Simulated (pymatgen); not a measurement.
# X-ray powder lines of Ag₂O

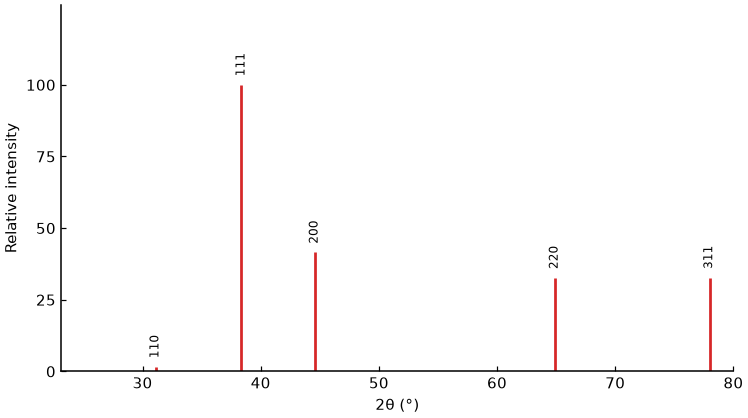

Ag₂O in the cubic space group Pn3̄m, with a = 4.718 Å. This is a computed pattern, not a measured one: kinematic X-ray intensities for Co Kα radiation (1.7903 Å) from 0° to 80°, with B factors of 0.7 to 0.9 Å² and neutral spherical atoms. Lines under 1 % of the strongest are left out.

(111) dominates at 2θ = 38.37° (d = 2.724 Å). The next strongest, (200) at 44.60°, reaches 42 % of it. In a cubic cell a = d√(h² + k² + l²); (311) at 77.99° has d = 1.4225 Å and so gives a = 1.4225 × √11 = 4.718 Å. Towards low angles the pattern ends with (110) at 31.13°, from planes 3.336 Å apart. Four lines reach a fifth of the strongest: (111), (200), (220) and (311).

| 2θ (°) | d (Å) | hkl | planes | relative intensity |
| --- | --- | --- | --- | --- |
| 31.13 | 3.336 | 110 | 12 | 2 |
| 38.37 | 2.724 | 111 | 8 | 100 |
| 44.60 | 2.359 | 200 | 6 | 42 |
| 64.91 | 1.668 | 220 | 12 | 33 |
| 77.99 | 1.423 | 311 | 24 | 33 |

Run time: 1.1 s on 1 thread of Arm Neoverse V2, shared host (pymatgen, X-ray powder pattern, Ag2O).
